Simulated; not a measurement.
# Relaxation around Cr on the B site in BP

Cr on the B site in BP, a crystal with space group F4̄3m: charge state +1, in a supercell of 54 atoms whose total spin moment was set to 2 μB. The atoms were relaxed with r²SCAN.

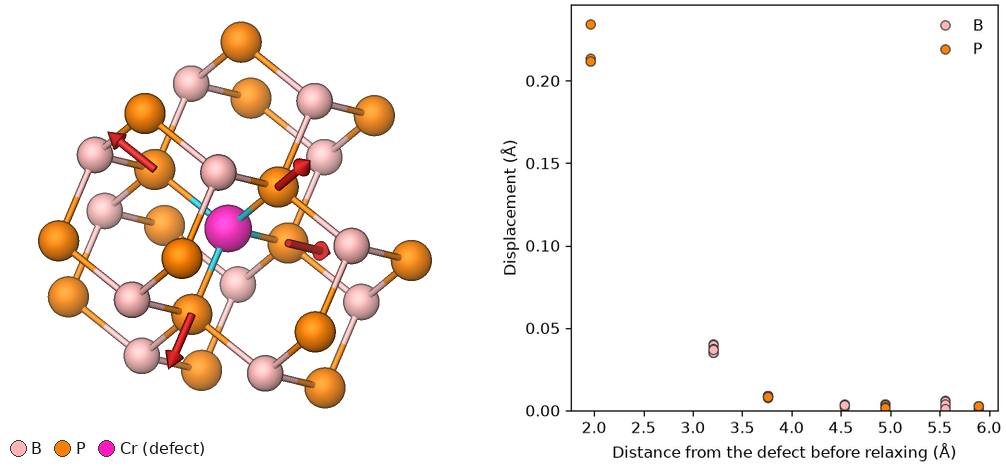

Left: the surroundings of the defect before relaxing, with arrows 6 times as long as the displacements. Right: how far each other atom moves.

The nearest neighbours of the Cr atom are four P. Their distance from it grows from 1.96 to 2.18 Å on average. The largest displacement of another atom is 0.23 Å; beyond 4.8 Å, half the shortest distance between a defect and its periodic image, no atom moves by more than 0.01 Å.

Run time: 5.9 min on 4 threads of Intel Xeon Platinum 8375C at 2.90GHz (Ice Lake), shared host (relaxation of atoms, r2SCAN, spin-polarised, CrB26P27, 54 atoms, charge +1, k-mesh 2×2×2, cutoff 500 eV).
